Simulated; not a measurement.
# Infrared spectrum of BN from first principles

BN in the trigonal space group R3m, with a = 2.489 Å and c = 9.672 Å. Zone-centre modes computed with LDA by linear response, at the computed lattice constants. Each line is drawn with a width of 8 cm⁻¹, chosen for the plot; the lines are those of transverse modes, and the longitudinal ones of polar modes lie higher.

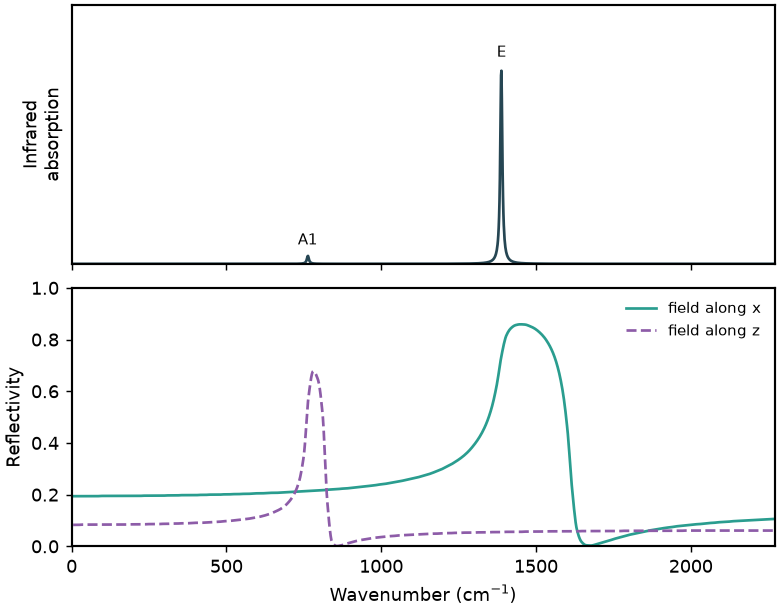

## Questions

1. At which wavenumber is the strongest infrared line?
2. How many lines does the infrared spectrum show, counting those above 3 % of the strongest?

## Answers

1. 1387.9 cm⁻¹.
2. Two, although there are 3 optical modes at the zone centre.

With the field along x more than 80 % of the light is reflected from about 1400 to 1530 cm⁻¹: the reststrahlen band. The reflectivity treats each mode as an oscillator whose damping is assumed to be 2 % of its frequency.

Measured cost: 30 min on 4 threads of AMD EPYC (Zen 3), shared host (DFPT phonons and dynamical quadrupoles, LDA, BN, 2 atoms, k-mesh 12×12×12, cutoff 1142.9 eV).
